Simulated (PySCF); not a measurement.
# CH₅Al: fields and orbitals

For CH₅Al, the scripts below analyse its density (charges, bond critical points, surface potential), see where an electron leaves and enters and measure its response to a uniform field.

Method: levels as typed in each script, gas phase, geometry from GFN2-xTB; program: PySCF 2.14.0.

**1. Where the work starts**

SMILES `C[AlH2]`, 7 atoms, charge 0, spin multiplicity 1.

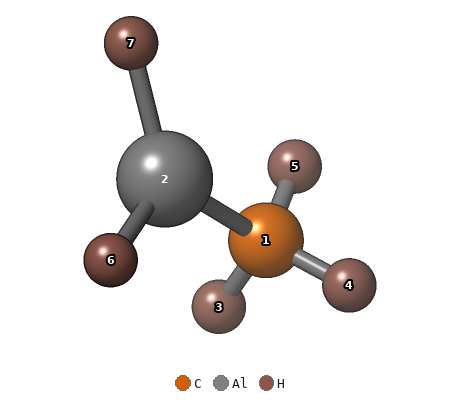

The structure; carbon orange, aluminium grey, hydrogen brown; atoms are numbered from 1 in the order of the file.

Geometry (Å):

| atom | x (Å) | y (Å) | z (Å) |
| --- | --- | --- | --- |
| C1 | 1.2594 | -0.0014 | -0.0006 |
| Al2 | -0.7249 | -0.0013 | -0.0002 |
| H3 | 1.6904 | -0.4987 | -0.8765 |
| H4 | 1.6880 | -0.5104 | 0.8741 |
| H5 | 1.6622 | 1.0200 | 0.0071 |
| H6 | -1.5979 | -1.2825 | 0.0003 |
| H7 | -1.5753 | 1.2965 | 0.0017 |

**2. Density, bond paths and surface potential (PBE0/def2-tzvp)**

Input file input.py:

```python
import numpy as np
from pyscf import gto, scf, dft
from pyscf.scf import atom_ks, atom_hf
from scipy.linalg import block_diag

def solve(mol, dm0=None, hcore=None):
    mf = (dft.UKS if mol.spin else dft.RKS)(mol, xc='pbe0')
    mf.grids.level = 3
    mf = mf.density_fit(auxbasis='def2-universal-jkfit')
    mf.conv_tol, mf.max_cycle = 1e-8, 80
    if hcore is not None:
        mf.get_hcore = lambda *args: hcore
    mf.kernel(dm0)
    if not mf.converged:
        mf = mf.newton().run(mf.mo_coeff, mf.mo_occ, max_cycle=30)
    assert mf.converged, 'SCF not converged'
    return mf

mol = gto.M(atom='''
C      1.25943    -0.00135    -0.00060
Al    -0.72492    -0.00130    -0.00024
H      1.69037    -0.49869    -0.87651
H      1.68797    -0.51038     0.87406
H      1.66224     1.02002     0.00708
H     -1.59788    -1.28252     0.00034
H     -1.57530     1.29651     0.00170
''', basis='def2-tzvp', charge=0, spin=0, verbose=4)
mf = solve(mol)
mf.analyze()
# spherically averaged free atoms, for the promolecule
atm = atom_ks.get_atm_nrks(mol, xc='pbe0')
pro = block_diag(*[(atm[a[0]][2] * atm[a[0]][3]) @ atm[a[0]][2].T for a in mol._atom])
np.savez('result.npz', e=mf.e_tot, c=mf.mo_coeff, occ=mf.mo_occ, eps=mf.mo_energy, pro=pro, dip=mf.dip_moment(verbose=0), s2=mf.spin_square()[0])
```

Launch:

```
$ OMP_NUM_THREADS=1 python input.py
```

Standard output:

```text
[ENV] PYSCF_TMPDIR <dir>
[ENV] PYSCF_MAX_MEMORY 2200
[INPUT] verbose = 4
[INPUT] num. atoms = 7
[INPUT] num. electrons = 24
[INPUT] charge = 0
[INPUT] spin (= nelec alpha-beta = 2S) = 0
[INPUT] symmetry False subgroup None
[INPUT] Mole.unit = angstrom
[INPUT] Symbol           X                Y                Z      unit          X                Y                Z       unit  Magmom
[INPUT]  1 C      1.259430000000  -0.001350000000  -0.000600000000 AA    2.379977773061  -0.002551130268  -0.001133835675 Bohr   0.0
[INPUT]  2 Al    -0.724920000000  -0.001300000000  -0.000240000000 AA   -1.369900262220  -0.002456643962  -0.000453534270 Bohr   0.0
[INPUT]  3 H      1.690370000000  -0.498690000000  -0.876510000000 AA    3.194336349181  -0.942387521059  -1.656363845443 Bohr   0.0
[INPUT]  4 H      1.687970000000  -0.510380000000   0.874060000000 AA    3.189801006482  -0.964478419456   1.651734016437 Bohr   0.0
[INPUT]  5 H      1.662240000000   1.020020000000   0.007080000000 AA    3.141178353297   1.927558441579   0.013379260962 Bohr   0.0
[INPUT]  6 H     -1.597880000000  -1.282520000000   0.000340000000 AA   -3.019555579920  -2.423611549277   0.000642506882 Bohr   0.0
[INPUT]  7 H     -1.575300000000   1.296510000000   0.001700000000 AA   -2.976885564027   2.450048817760   0.003212534412 Bohr   0.0

nuclear repulsion = 50.2748532451067
number of shells = 44
number of NR pGTOs = 149
number of NR cGTOs = 98
basis = def2-tzvp
ecp = {}

******** <class 'pyscf.df.df_jk.DFRKS'> ********
method = DFRKS
initial guess = minao
damping factor = 0
level_shift factor = 0
DIIS = <class 'pyscf.scf.diis.CDIIS'>
diis_start_cycle = 1
diis_space = 8
diis_damp = 0
SCF conv_tol = 1e-08
SCF conv_tol_grad = None
SCF max_cycles = 80
direct_scf = False
XC library pyscf.dft.libxc version 7.0.0
    S. Lehtola, C. Steigemann, M. J.T. Oliveira, and M. A.L. Marques.,  SoftwareX 7, 1–5 (2018)
XC functionals = pbe0
    C. Adamo and V. Barone.,  J. Chem. Phys. 110, 6158 (1999)
    M. Ernzerhof and G. E. Scuseria.,  J. Chem. Phys. 110, 5029 (1999)
radial grids:
    Treutler-Ahlrichs [JCP 102, 346 (1995); DOI:10.1063/1.469408] (M4) radial grids

becke partition: Becke, JCP 88, 2547 (1988); DOI:10.1063/1.454033
pruning grids: <function nwchem_prune at 0xf705627fb600>
grids dens level: 3
symmetrized grids: False
atomic radii adjust function: <function treutler_atomic_radii_adjust at 0xf70562834540>
small_rho_cutoff = 0
Set gradient conv threshold to 0.0001
Initial guess from minao.
tot grids = 82344
******** <class 'pyscf.df.df.DF'> ********
auxbasis = def2-universal-jkfit
init E= -283.127581963599
  HOMO = -0.325971611210359  LUMO = -0.0804786071489865  gap/eV = 6.68020
cycle= 1 E= -283.337802494374  delta_E= -0.21  |g|= 0.365  |ddm|= 1.76
  HOMO = -0.244271689785222  LUMO = -0.0435931898287087  gap/eV = 5.46074
cycle= 2 E= -283.326495909032  delta_E= 0.0113  |g|= 0.414  |ddm|= 0.533
  HOMO = -0.294615143555954  LUMO = -0.0479240515082004  gap/eV = 6.71281
cycle= 3 E= -283.372244231405  delta_E= -0.0457  |g|= 0.0275  |ddm|= 0.297
  HOMO = -0.300177462353386  LUMO = -0.0477200622580156  gap/eV = 6.86972
cycle= 4 E= -283.372489665635  delta_E= -0.000245  |g|= 0.00643  |ddm|= 0.0314
  HOMO = -0.301076672120789  LUMO = -0.0480284844800565  gap/eV = 6.88579
cycle= 5 E= -283.372496706671  delta_E= -7.04e-06  |g|= 0.000907  |ddm|= 0.00449
  HOMO = -0.300997072852287  LUMO = -0.0478725775273503  gap/eV = 6.88787
cycle= 6 E= -283.372496931695  delta_E= -2.25e-07  |g|= 0.00011  |ddm|= 0.00103
  HOMO = -0.301003915812782  LUMO = -0.0478871917348442  gap/eV = 6.88766
cycle= 7 E= -283.37249693572  delta_E= -4.02e-09  |g|= 2.35e-05  |ddm|= 0.000133
  HOMO = -0.300998712870431  LUMO = -0.047881325257606  gap/eV = 6.88767
Extra cycle  E= -283.372496935835  delta_E= -1.15e-10  |g|= 1.46e-05  |ddm|= 3.68e-05
converged SCF energy = -283.372496935835
**** SCF Summaries ****
Total Energy =                        -283.372496935834988
Nuclear Repulsion Energy =              50.274853245106698
One-electron Energy =                 -491.228894071273828
Two-electron Energy =                  157.581543890332114
Two-electron Coulomb Energy =          183.350464056543444
DFT Exchange-Correlation Energy =      -25.768920166211316
HOMO-LUMO gap [eV] =                     6.887674942706541
**** MO energy ****
MO #1   energy= -56.1314183016403  occ= 2
MO #2   energy= -10.1995016453186  occ= 2
MO #3   energy= -4.1650348261586   occ= 2
MO #4   energy= -2.7005967990164   occ= 2
MO #5   energy= -2.69182005866854  occ= 2
MO #6   energy= -2.69064809008195  occ= 2
MO #7   energy= -0.698779734985031 occ= 2
MO #8   energy= -0.418145564491974 occ= 2
MO #9   energy= -0.404910007283002 occ= 2
MO #10  energy= -0.404398458316834 occ= 2
MO #11  energy= -0.301155385325554 occ= 2
MO #12  energy= -0.300998712870431 occ= 2
MO #13  energy= -0.047881325257606 occ= 0
MO #14  energy= 0.0199206909194487 occ= 0
MO #15  energy= 0.0699040371816612 occ= 0
MO #16  energy= 0.0840537249364713 occ= 0
MO #17  energy= 0.103453198150957  occ= 0
MO #18  energy= 0.109153552799076  occ= 0
MO #19  energy= 0.11907700115788   occ= 0
MO #20  energy= 0.152008345567861  occ= 0
MO #21  energy= 0.164456964637272  occ= 0
MO #22  energy= 0.19289690905666   occ= 0
MO #23  energy= 0.200993676021092  occ= 0
MO #24  energy= 0.209480214767463  occ= 0
MO #25  energy= 0.239881447227269  occ= 0
MO #26  energy= 0.239983919550074  occ= 0
MO #27  energy= 0.277710318050321  occ= 0
MO #28  energy= 0.292673575032047  occ= 0
MO #29  energy= 0.320520501821619  occ= 0
MO #30  energy= 0.344996417811942  occ= 0
MO #31  energy= 0.381302310389803  occ= 0
MO #32  energy= 0.427927662618202  occ= 0
MO #33  energy= 0.470282564895291  occ= 0
MO #34  energy= 0.473364206327223  occ= 0
MO #35  energy= 0.504166629036014  occ= 0
MO #36  energy= 0.531152888323316  occ= 0
MO #37  energy= 0.624360824360167  occ= 0
MO #38  energy= 0.666800106407347  occ= 0
MO #39  energy= 0.685867462915222  occ= 0
MO #40  energy= 0.725456472701092  occ= 0
MO #41  energy= 0.732439599113983  occ= 0
MO #42  energy= 0.744618318211416  occ= 0
MO #43  energy= 0.790907313161112  occ= 0
MO #44  energy= 0.80299949757336   occ= 0
MO #45  energy= 0.807666935439814  occ= 0
MO #46  energy= 0.842753440634432  occ= 0
MO #47  energy= 0.905359490571609  occ= 0
MO #48  energy= 0.936345346091105  occ= 0
MO #49  energy= 0.983135480938766  occ= 0
MO #50  energy= 0.993959895049792  occ= 0
MO #51  energy= 1.05773450113559   occ= 0
MO #52  energy= 1.11949780558923   occ= 0
MO #53  energy= 1.12107705224036   occ= 0
MO #54  energy= 1.14992145216561   occ= 0
MO #55  energy= 1.51145525456019   occ= 0
MO #56  energy= 1.5524408400569    occ= 0
MO #57  energy= 1.5731241571704    occ= 0
MO #58  energy= 1.57378237295434   occ= 0
MO #59  energy= 1.76376796479783   occ= 0
MO #60  energy= 1.77967577299536   occ= 0
MO #61  energy= 1.84598107559971   occ= 0
MO #62  energy= 1.86843960468156   occ= 0
MO #63  energy= 1.88392025749937   occ= 0
MO #64  energy= 1.89902036452797   occ= 0
MO #65  energy= 2.02718103402662   occ= 0
MO #66  energy= 2.03925963851459   occ= 0
...
pop of  1 Al 4f+2         0.00000
pop of  1 Al 4f+3         0.00039
pop of  2 H 1s            0.86111
pop of  2 H 2s            0.00333
pop of  2 H 3s            0.00204
pop of  2 H 2px           0.00033
pop of  2 H 2py           0.00016
pop of  2 H 2pz           0.00038
pop of  3 H 1s            0.86194
pop of  3 H 2s            0.00329
pop of  3 H 3s            0.00199
pop of  3 H 2px           0.00033
pop of  3 H 2py           0.00016
pop of  3 H 2pz           0.00038
pop of  4 H 1s            0.86619
pop of  4 H 2s            0.00373
pop of  4 H 3s            0.00202
pop of  4 H 2px           0.00027
pop of  4 H 2py           0.00053
pop of  4 H 2pz           0.00004
pop of  5 H 1s            1.15462
pop of  5 H 2s            0.00108
pop of  5 H 3s            0.00100
pop of  5 H 2px           0.00114
pop of  5 H 2py           0.00221
pop of  5 H 2pz           0.00000
pop of  6 H 1s            1.15474
pop of  6 H 2s            0.00107
pop of  6 H 3s            0.00099
pop of  6 H 2px           0.00108
pop of  6 H 2py           0.00225
pop of  6 H 2pz           0.00000
 ** Mulliken atomic charges  **
charge of    0C =     -0.65621
charge of    1Al =      0.58461
charge of    2H =      0.13266
charge of    3H =      0.13191
charge of    4H =      0.12721
charge of    5H =     -0.16005
charge of    6H =     -0.16013
Dipole moment(X, Y, Z, Debye):  0.87635, -0.01771, -0.00276
Spherically averaged atomic KS for {'H', 'Al', 'C'}

******** <class 'pyscf.scf.atom_ks.AtomSphAverageRKS'> ********
method = AtomSphAverageRKS
initial guess = vsap
damping factor = 0
level_shift factor = 0
diis_start_cycle = 1
diis_space = 12
SCF conv_tol = 1e-09
SCF conv_tol_grad = None
SCF max_cycles = 50
direct_scf = True
direct_scf_tol = 1e-13
XC library pyscf.dft.libxc version 7.0.0
    S. Lehtola, C. Steigemann, M. J.T. Oliveira, and M. A.L. Marques.,  SoftwareX 7, 1–5 (2018)
XC functionals = pbe0
    C. Adamo and V. Barone.,  J. Chem. Phys. 110, 6158 (1999)
    M. Ernzerhof and G. E. Scuseria.,  J. Chem. Phys. 110, 5029 (1999)
radial grids:
    Treutler-Ahlrichs [JCP 102, 346 (1995); DOI:10.1063/1.469408] (M4) radial grids

becke partition: Becke, JCP 88, 2547 (1988); DOI:10.1063/1.454033
pruning grids: <function nwchem_prune at 0xf705627fb600>
grids dens level: 3
symmetrized grids: False
atomic radii adjust function: <function treutler_atomic_radii_adjust at 0xf70562834540>
User specified grid scheme (100, 434)
small_rho_cutoff = 0
Set gradient conv threshold to 3.16228e-05
tot grids = 24752
init E= 12.6405677198116
cycle= 1 E= 12.6104247188502  delta_E= -0.0301  |g|=    0  |ddm|= 0.594
cycle= 2 E= 12.6022207906762  delta_E= -0.0082  |g|=    0  |ddm|= 0.287
cycle= 3 E= 12.5960781568185  delta_E= -0.00614  |g|=    0  |ddm|= 0.145
cycle= 4 E= 12.5958268797694  delta_E= -0.000251  |g|=    0  |ddm|= 0.0495
cycle= 5 E= 12.5956506440774  delta_E= -0.000176  |g|=    0  |ddm|= 0.0248
cycle= 6 E= 12.595643069009  delta_E= -7.58e-06  |g|=    0  |ddm|= 0.00856
cycle= 7 E= 12.5956378211762  delta_E= -5.25e-06  |g|=    0  |ddm|= 0.00428
cycle= 8 E= 12.5956375931171  delta_E= -2.28e-07  |g|=    0  |ddm|= 0.00148
cycle= 9 E= 12.5956374354636  delta_E= -1.58e-07  |g|=    0  |ddm|= 0.000742
cycle= 10 E= 12.5956374285988  delta_E= -6.86e-09  |g|=    0  |ddm|= 0.000257
cycle= 11 E= 12.595637423855  delta_E= -4.74e-09  |g|=    0  |ddm|= 0.000129
cycle= 12 E= 12.5956374235593  delta_E= -2.96e-10  |g|=    0  |ddm|= 1.56e-05
Extra cycle  E= 12.5956374235223  delta_E= -3.7e-11  |g|=    0  |ddm|= 1.89e-05
Atomic HF for atom  C  converged. SCF energy = 12.5956374235223

******** <class 'pyscf.scf.atom_ks.AtomSphAverageRKS'> ********
method = AtomSphAverageRKS
initial guess = vsap
damping factor = 0
level_shift factor = 0
diis_start_cycle = 1
diis_space = 12
SCF conv_tol = 1e-09
SCF conv_tol_grad = None
SCF max_cycles = 50
direct_scf = True
direct_scf_tol = 1e-13
XC library pyscf.dft.libxc version 7.0.0
    S. Lehtola, C. Steigemann, M. J.T. Oliveira, and M. A.L. Marques.,  SoftwareX 7, 1–5 (2018)
XC functionals = pbe0
    C. Adamo and V. Barone.,  J. Chem. Phys. 110, 6158 (1999)
    M. Ernzerhof and G. E. Scuseria.,  J. Chem. Phys. 110, 5029 (1999)
radial grids:
    Treutler-Ahlrichs [JCP 102, 346 (1995); DOI:10.1063/1.469408] (M4) radial grids

becke partition: Becke, JCP 88, 2547 (1988); DOI:10.1063/1.454033
pruning grids: <function nwchem_prune at 0xf705627fb600>
grids dens level: 3
symmetrized grids: False
atomic radii adjust function: <function treutler_atomic_radii_adjust at 0xf70562834540>
User specified grid scheme (100, 434)
small_rho_cutoff = 0
Set gradient conv threshold to 3.16228e-05
tot grids = 24008
init E= -191.934035659851
cycle= 1 E= -191.938718198088  delta_E= -0.00468  |g|=    0  |ddm|= 0.112
cycle= 2 E= -191.939100800837  delta_E= -0.000383  |g|=    0  |ddm|= 0.033
cycle= 3 E= -191.939208092187  delta_E= -0.000107  |g|=    0  |ddm|= 0.0225
cycle= 4 E= -191.939232152059  delta_E= -2.41e-05  |g|=    0  |ddm|= 0.0131
cycle= 5 E= -191.939239680056  delta_E= -7.53e-06  |g|=    0  |ddm|= 0.00684
cycle= 6 E= -191.939240998938  delta_E= -1.32e-06  |g|=    0  |ddm|= 0.00331
cycle= 7 E= -191.939241435296  delta_E= -4.36e-07  |g|=    0  |ddm|= 0.00166
cycle= 8 E= -191.939241505866  delta_E= -7.06e-08  |g|=    0  |ddm|= 0.000771
cycle= 9 E= -191.939241529212  delta_E= -2.33e-08  |g|=    0  |ddm|= 0.000386
cycle= 10 E= -191.939241532988  delta_E= -3.78e-09  |g|=    0  |ddm|= 0.000178
cycle= 11 E= -191.939241534485  delta_E= -1.5e-09  |g|=    0  |ddm|= 5.29e-05
cycle= 12 E= -191.939241534518  delta_E= -3.27e-11  |g|=    0  |ddm|= 6.61e-06
Extra cycle  E= -191.93924153452  delta_E= -2.02e-12  |g|=    0  |ddm|= 4.46e-06
Atomic HF for atom  Al  converged. SCF energy = -191.93924153452

******** <class 'pyscf.scf.atom_ks.AtomSphAverageRKS'> ********
method = AtomSphAverageRKS
initial guess = vsap
damping factor = 0
level_shift factor = 0
diis_start_cycle = 1
diis_space = 12
SCF conv_tol = 1e-09
SCF conv_tol_grad = None
SCF max_cycles = 50
direct_scf = True
direct_scf_tol = 1e-13
XC library pyscf.dft.libxc version 7.0.0
    S. Lehtola, C. Steigemann, M. J.T. Oliveira, and M. A.L. Marques.,  SoftwareX 7, 1–5 (2018)
XC functionals = pbe0
    C. Adamo and V. Barone.,  J. Chem. Phys. 110, 6158 (1999)
    M. Ernzerhof and G. E. Scuseria.,  J. Chem. Phys. 110, 5029 (1999)
radial grids:
    Treutler-Ahlrichs [JCP 102, 346 (1995); DOI:10.1063/1.469408] (M4) radial grids

becke partition: Becke, JCP 88, 2547 (1988); DOI:10.1063/1.454033
pruning grids: <function nwchem_prune at 0xf705627fb600>
grids dens level: 3
symmetrized grids: False
atomic radii adjust function: <function treutler_atomic_radii_adjust at 0xf70562834540>
User specified grid scheme (100, 434)
small_rho_cutoff = 0
Set gradient conv threshold to 3.16228e-05
tot grids = 26240
init E= 49.8501302433603
cycle= 1 E= 49.8394550741122  delta_E= -0.0107  |g|=    0  |ddm|= 0.281
cycle= 2 E= 49.8393970771036  delta_E= -5.8e-05  |g|=    0  |ddm|= 0.0157
cycle= 3 E= 49.8393966353559  delta_E= -4.42e-07  |g|=    0  |ddm|= 0.00174
cycle= 4 E= 49.8393966320844  delta_E= -3.27e-09  |g|=    0  |ddm|= 0.000124
cycle= 5 E= 49.839396632065  delta_E= -1.94e-11  |g|=    0  |ddm|= 6.32e-06
Extra cycle  E= 49.83939663206  delta_E= -5.06e-12  |g|=    0  |ddm|= 5.82e-06
Atomic HF for atom  H  converged. SCF energy = 49.83939663206
```

Wall time 9.2 s (1 thread of Arm Neoverse N1, shared host); peak memory 0.38 GiB.

The free atoms at the end serve only for the promolecule density; their printed energies are not used.

**3. Post-processing**

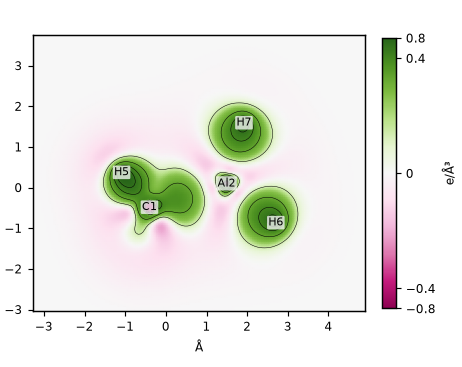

Deformation density (molecule less spherical, spin-averaged free atoms) in the plane of C1, Al2, H5, H6 and H7; colour scale in e/Å³, logarithmic beyond ±0.1; green: gain, pink: loss.

**At which bond critical points is the gain of density largest, and at which smallest?**

C1–H5: +0.65 e/Å³ at the bond critical point (bond length 1.10 Å, Mayer order 0.9). Al2–H6: +0.18 e/Å³ at the bond critical point (bond length 1.55 Å, Mayer order 0.9). Al2–H7: +0.18 e/Å³ at the bond critical point (bond length 1.55 Å, Mayer order 0.9). C1–Al2: +0.15 e/Å³ at the bond critical point (bond length 1.98 Å, Mayer order 1.0). In all, 1.7 electrons are displaced relative to the promolecule.

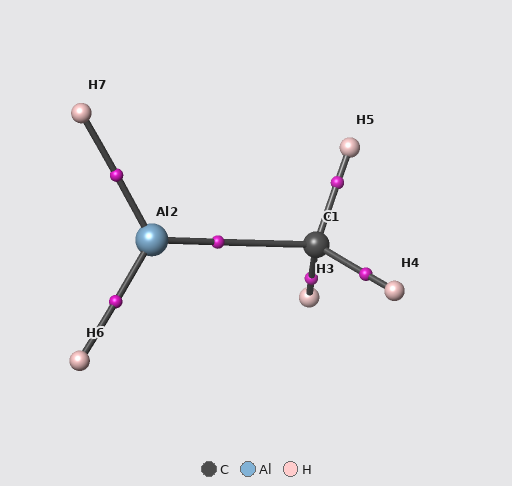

Molecular graph of the electron density (QTAIM): bond paths, bond critical points (magenta), ring points (cyan, if any); weak paths are dashed.

**How many critical points of each kind are there, and does the count close?**

7 nuclei, 6 bond, 0 ring and 0 cage critical points: 7 − 6 + 0 − 0 = 1, as the Poincaré–Hopf relation requires.

**What does the calculation give at each kind of bond critical point?**

| bond | length (Å) | ρ (a.u.) | ∇²ρ (a.u.) | ε | H (a.u.) |
| --- | --- | --- | --- | --- | --- |
| C1–H5 | 1.098 | 0.267 | −0.87 | 0.03 | −0.263 |
| C1–H3 (×2) | 1.096 | 0.266 | −0.87 | 0.03 | −0.264 |
| Al2–H6 | 1.550 | 0.087 | +0.24 | 0.02 | −0.029 |
| Al2–H7 | 1.552 | 0.087 | +0.24 | 0.02 | −0.029 |
| C1–Al2 | 1.984 | 0.083 | +0.23 | 0.04 | −0.025 |

**What kind of interaction is Al2–H6?**

Polar or intermediate (positive Laplacian, negative energy density H): ρ = 0.087, ∇²ρ = +0.24, H = −0.029 a.u.

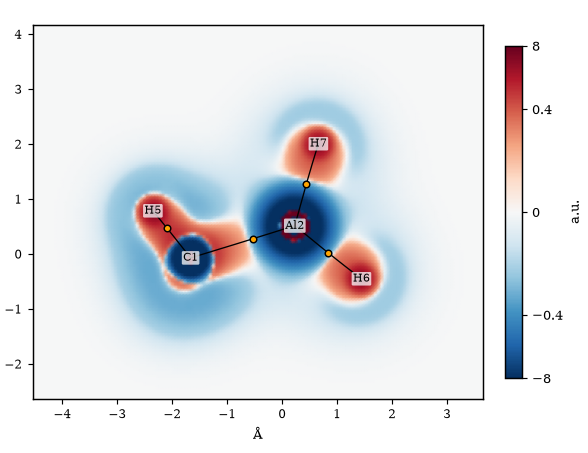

Negative Laplacian of the density (−∇²ρ) in the plane of C1, Al2, H5, H6 and H7 (red positive, blue negative, colour scale in a.u., logarithmic beyond ±0.04), with bond paths and bond critical points (dots).

**At which bond critical points in this plane is charge locally concentrated, and at which depleted?**

Concentrated (∇²ρ < 0): C1–H5 (−0.87 a.u.). Depleted (∇²ρ > 0): Al2–H6 (+0.24 a.u., H = −0.029); Al2–H7 (+0.24 a.u., H = −0.029); C1–Al2 (+0.23 a.u., H = −0.025).

**Where along C1–H5 does the critical point lie?**

0.70 Å from C1 and 0.40 Å from H5.

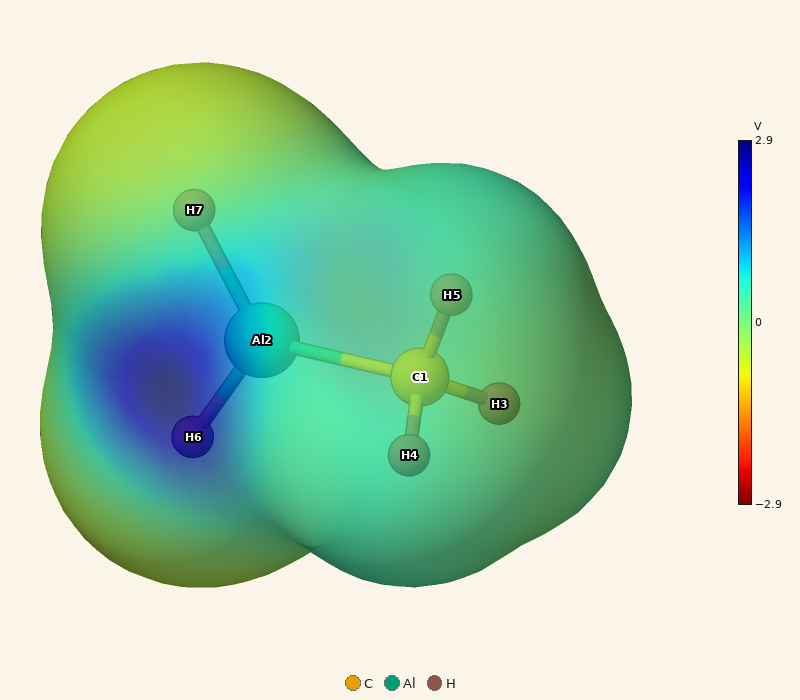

Electrostatic potential on the surface of electron density 0.001 a.u.

**Where are the extremes of the potential on the surface?**

Highest: 2.84 V, 1.8 Å from Al2, and at symmetry-equivalent points. Further maxima include 0.44 V, 1.4 Å from H5. Lowest: −0.58 V, 1.5 Å from H7. Further minima include −0.58 V, 1.5 Å from H6; −0.24 V, about equally far (1.8 Å) from C1, H3, H4 and H5.

(Part 1 of 3 ends here.)
